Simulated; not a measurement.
**SiO₂: single-point calculation**

The run: single-point calculation of SiO₂ (6 atoms in the cell). Method and program: DFT PBE, scalar-relativistic, plane waves, PAW, no spin polarisation.

The structure derives from a Materials Project entry. Figures and captions count atoms from 1; the log counts them from 0 in places.

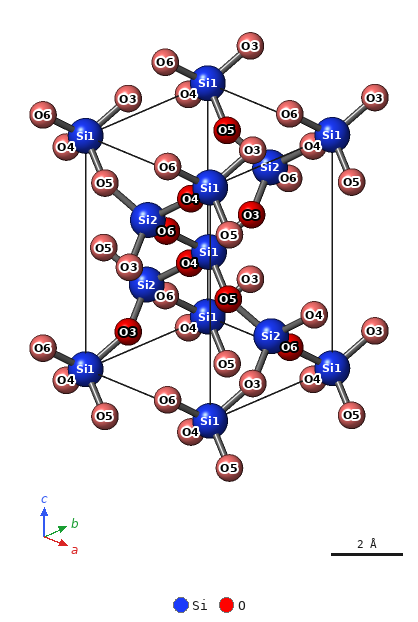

Fig. 1: The input geometry (ball-and-stick view of the cell 2 times as large as that of the calculation, set on its symmetry axes, seen at an oblique angle; neighbours outside the cell are drawn fainter; atoms are numbered from 1 in the order of the input). An atom can appear more than once, as a periodic image. Near neighbours in the periodic cell (some may lie outside the picture): Si has 4 O at 1.61 Å; O has 2 Si at 1.61 Å.

Input:
```yaml
crystal:
  lattice:
    - [-2.4772904627, 2.4772904627, 3.6556712422]
    - [2.4772904627, -2.4772904627, 3.6556712422]
    - [2.4772904627, 2.4772904627, -3.6556712422]
  atoms:
    - { symbol: Si, position: [0.0, 0.0, 0.0] }
    - { symbol: Si, position: [0.75, 0.25, 0.5] }
    - { symbol: O, position: [0.375, 0.22178613, 0.34678613] }
    - { symbol: O, position: [0.97178613, 0.625, 0.84678613] }
    - { symbol: O, position: [0.77821387, 0.125, 0.15321387] }
    - { symbol: O, position: [0.875, 0.02821387, 0.65321387] }
basis:
  ecutwfc: 420
kpoints:
  mp_grid: { grid: [6, 6, 6] }
hamiltonian:
  xc: pbe
scf:
  occupations: { method: gaussian, width: 0.1 }
output:
  forces: true
  stress: true
  eigenvalues: true
```

Command:
```bash
dft run input.yaml --threads 8 --pin off --max-ram 16384MiB --backend cpu --events-out ev --progress --plain --runs-dir out
```

The program's output:
```
Engine: dft, aarch64-unknown-linux-gnu
Pseudopotentials: kind: paw
Pseudopotential: Si, paw, valence charge 4, recommended cutoff 420 eV (normal), Si.paw
Pseudopotential: O, paw, valence charge 6, recommended cutoff 420 eV (normal), O.paw
Functional definition: PBE
  parameter kappa = 0.804
  parameter beta = 0.06672455060314922
  exchange = pbe_x(kappa = kappa, mu = beta*pi^2/3)
  correlation = pbe_c(beta = beta)
Crystal: 6 atoms, lattice volume = 89.739 Å³
Basis set: ecut = 420 eV, 1769 PW (Γ), exchange–correlation on 72×72×72 points (8 copies of the dense FFT grid, shifted against one another)
Bands: 22, of which v1, the nominal top of the filled ones, is band 16 counted from 1 (15 counted from 0)
Symmetry: 8 space group operations
Space group: I-42d (ITA 122), of the structure as read, at distance tolerance 4.5e-5 Å
k-points: 30 of 216 (time reversal used)
Non-local potential: Si, projectors of the file, l = 0: 2, l = 1: 2, l = 2: 2
Non-local potential: O, projectors of the file, l = 0: 2, l = 1: 2, l = 2: 1
PAW form: soft (Blöchl's): semilocal exchange-correlation on the pseudo side does not see the compensation charge
PAW one-centre angular grid: Si, 110 points (default); XC on 64 Gauss nodes
PAW one-centre angular grid: O, 110 points (default); XC on 64 Gauss nodes
Initial density: superposition of atomic densities (neutral atoms: chi_scale 0, normalization atom), corrected by the library's trained network
Initial wavefunctions: pseudopotential atomic-orbital guess
Functional: x = pbe(κ = 0.804, μ = 0.2195149727645171), c = pbe(β = 0.06672455060314922)
SCF iter   1: F=—  HF=-3548.172078 eV  |F-HF|=—  |Δ(HF+E_count)|=         —  Δρ=8.94e-4  dr2=1.65e-4  ethr=1.77e-3  ⟨swp⟩=6.4  Hψ=3925  notcnv=0
preconditioner: auto → none  [insulator: Δε(μ)=5.923 eV  Ē_g=16.695 eV  σ=0.100 eV  W_gap=1.00  n_scr=14 (ndim 8)  ℏωp=22.2 eV  f_vac=0.253  D(μ)=0.00/eV (n_scr^D=0)  ε∞_Penn≈2.8]
SCF iter   2: F=—  HF=-3548.174033 eV  |F-HF|=—  |Δ(HF+E_count)|=   1.95e-3  Δρ=4.81e-4  dr2=5.60e-5  ethr=5.17e-7  ⟨swp⟩=2.7  Hψ=1479  notcnv=0
SCF iter   3: F=—  HF=-3548.174557 eV  |F-HF|=—  |Δ(HF+E_count)|=   5.24e-4  Δρ=1.89e-4  dr2=2.09e-5  ethr=1.75e-7  ⟨swp⟩=2.0  Hψ=1090  notcnv=0
automatic band count: iteration 3 solves 21 bands in place of 22: the levels show a gap, and the empty bands left out lie too high to hold charge; the band table lists the bands solved (type scf.n_extra_bands for more)
SCF iter   4: F=—  HF=-3548.174556 eV  |F-HF|=—  |Δ(HF+E_count)|=   2.94e-7  Δρ=5.80e-5  dr2=1.33e-6  ethr=6.53e-8  ⟨swp⟩=2.0  Hψ=1005  notcnv=0
SCF iter   5: F=—  HF=-3548.174556 eV  |F-HF|=—  |Δ(HF+E_count)|=   4.40e-8  Δρ=2.78e-5  dr2=2.99e-7  ethr=4.16e-9  ⟨swp⟩=2.0  Hψ=982  notcnv=0
SCF iter   6: F=-3548.174556 eV  HF=-3548.174556 eV  |F-HF|=2.41e-9  |Δ(HF+E_count)|=   1.14e-8  Δρ=2.09e-6  dr2=1.15e-9  ethr=3.13e-10  ⟨swp⟩=8.2  Hψ=3021  notcnv=0
SCF 1 converged in 6 iterations: F = -3548.174556 eV  dr2 = 1.15e-9
  greatest PAW one-centre occupation: 0.862 electrons in one spin orbital (limit 2), on the O atom at site 4 (counted from 0), in its partial waves of l = 0
```

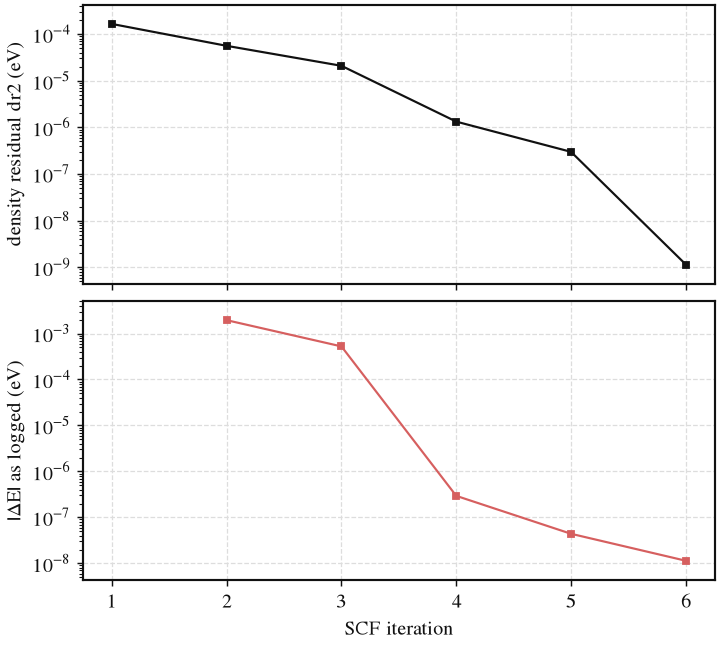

Fig. 2: Convergence of the self-consistent field: density residual dr2 and size of the energy change against the SCF iteration. The residual falls at every step.

```
SCF converged after 6 iterations
Free energy (F): -3548.174556 eV
Harris-Foulkes:  -3548.174556 eV  (|F-HF|=2.41e-9)
Internal energy: -3548.174556 eV  (E = F + TS)
E sigma→0 (E₀):  -3548.174556 eV
Fermi energy:    3.750704 eV
--- Per-component energies (eV) ---
  E_band       = -188.698937
  E_kinetic    = 806.093518
  E_local      = -2347.399530  (includes V_loc(G=0)·N_el)
  E_nonlocal   = 240.760079
  E_hartree    = 869.871108
  E_xc         = -408.731342
  E_vxc        = -474.414236  (∫ρ·V_xc dr)
  E_paw        = -1662.771789  (= ΣΔE_a)
  E_vpaw       = -153.491119  (= ΣTr[D̂ρ^β])
  E_aug_tail   = 0.010485  (compensation charges beyond the density's cutoff)
  E_ewald      = -1046.007085
  E_smearing   = -0.000000  (= −TS)
  E_closure    = 0.000000  (closes the sum)
  Σ components = -3548.174556   (vs F -3548.174556, Δ=0.00e0)
--- Forces (eV/Å), atoms counted from 1 ---
  atom   1  Si     0.00000000    -0.00000000    -0.00000000
  atom   2  Si     0.00000000     0.00000000     0.00000000
  atom   3  O      0.27066640     0.00000000     0.00000000
  atom   4  O     -0.00000000     0.27066640     0.00000000
  atom   5  O     -0.00000000    -0.27066640    -0.00000000
  atom   6  O     -0.27066640     0.00000000     0.00000000
  max |Σ_I F_I| component: 5.55e-17 eV/Å
--- Stress (GPa, compression-positive) ---
        4.485179      -0.000000       0.000000
       -0.000000       4.485179       0.000000
        0.000000       0.000000       4.350595
  P = ⅓ Tr σ = 4.4403 GPa (44.403 kbar)
--- Band table (eV; the first three rows and the last of 30) ---
  k-point 0: bands = ["-18.4141", "-16.3331", "-16.3331", "-16.2736", "-8.4161", "-4.7146", "-4.7146", "-4.4476", "-1.7436", "-1.3125", "-0.8053", "-0.8053", "-0.7512", "0.0910", "0.7878", "0.7878", "6.7124", "9.6552", "11.4610", "11.4610", "11.5252"]
  k-point 1: bands = ["-18.3015", "-16.5149", "-16.3396", "-16.2875", "-8.1328", "-4.9502", "-4.5785", "-4.3128", "-1.8173", "-1.2211", "-1.1137", "-0.8553", "-0.8175", "0.1337", "0.7057", "0.7100", "7.2873", "9.9940", "10.7681", "11.2446", "12.2649"]
  k-point 2: bands = ["-17.9806", "-16.9653", "-16.3495", "-16.3191", "-7.3941", "-5.5538", "-4.2617", "-4.0991", "-1.9604", "-1.5894", "-1.1666", "-1.1464", "-0.6395", "0.1134", "0.5199", "0.5531", "8.6335", "10.4642", "10.5827", "11.1194", "12.2674"]
  k-point 29: bands = ["-17.4936", "-17.4936", "-16.3666", "-16.3666", "-6.2639", "-6.2639", "-4.1328", "-4.1328", "-1.6989", "-1.6989", "-1.2958", "-1.2958", "-0.6842", "-0.6842", "0.4703", "0.4703", "9.7200", "9.7200", "11.0865", "11.0865", "12.5098"]
```

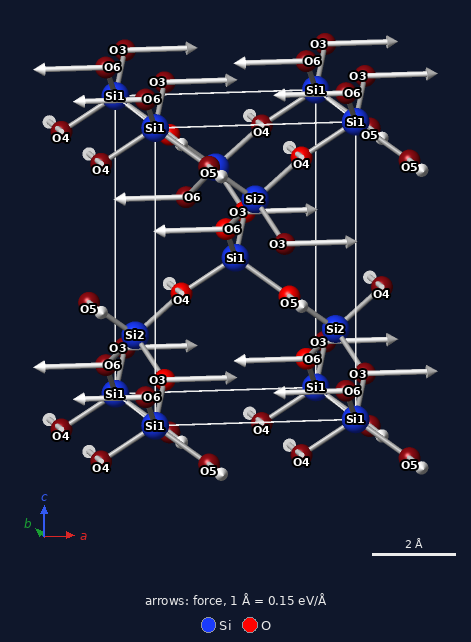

Fig. 3: Forces on the atoms as white arrows (ball-and-stick view of the cell 2 times as large as that of the calculation, set on its symmetry axes, seen slightly off an axis; neighbours outside the cell are drawn fainter; atoms are numbered from 1 in the order of the input). The largest act on all 4 O atoms (0.27 eV/Å). The geometry is not a stationary point of this energy.

Results in brief:

- outcome: converged
- space group (tolerance 0.01 Å): I-42d (122)
- electrons treated: 32
- free energy: −3548.1746 eV
- Fermi energy: 3.751 eV
- gap on the k-point mesh: 5.92 eV
- pressure: 4.44 GPa
- largest force (length of the vector): 0.271 eV/Å
- hardware: 8 threads of Arm Neoverse V1, 24 GiB of memory available, shared host
- wall time: 0.96 s (CPU time 6.3 s)
- peak memory: 0.39 GiB
